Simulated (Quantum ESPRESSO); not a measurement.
# KCl: infrared lines

Sylvite (KCl), cubic, space group Fm3̄m (No. 225), with a = 6.380 Å. The modes were computed with PBE in Quantum ESPRESSO, at the computed lattice constants. Each line is drawn with a width of 4 cm⁻¹, chosen for the plot; the lines are those of transverse modes, and the longitudinal ones of polar modes lie higher.

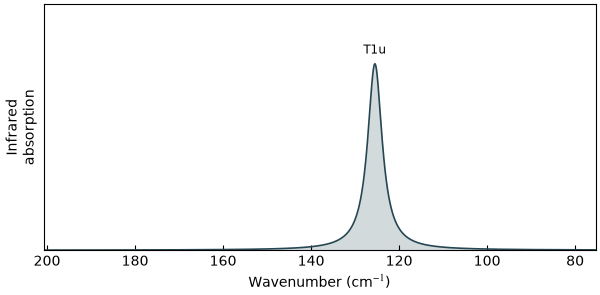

With two atoms in the primitive cell there are 3 optical modes. The two transverse ones lie at 125.5 cm⁻¹; the longitudinal one is lifted by its electric field.

Measured cost of this study's runs, whether or not they are used above (PBE, KCl, 2 atoms, k-mesh 8×8×8, cutoff 81 Ry), on shared hosts:

| program | run | q-mesh | hardware | wall time |
| --- | --- | --- | --- | --- |
| Quantum ESPRESSO's pw.x | SCF | – | 4 MPI ranks of Intel Xeon Platinum 8581C at 2.10GHz (Emerald Rapids) | 8.3 s |
| Quantum ESPRESSO's ph.x | phonons by linear response | 4×4×4 | 4 MPI ranks of Intel Xeon Platinum 8581C at 2.10GHz (Emerald Rapids) | 44 min |
| Quantum ESPRESSO's dynmat.x | zone-centre modes, IR and Raman | – | 1 thread of Intel Xeon Platinum 8581C at 2.10GHz (Emerald Rapids) | 0.61 s |

Each time is that of one step. Some steps read the files of earlier runs, which need not all be listed here.

[This study's Quantum ESPRESSO runs used version 7.5.]
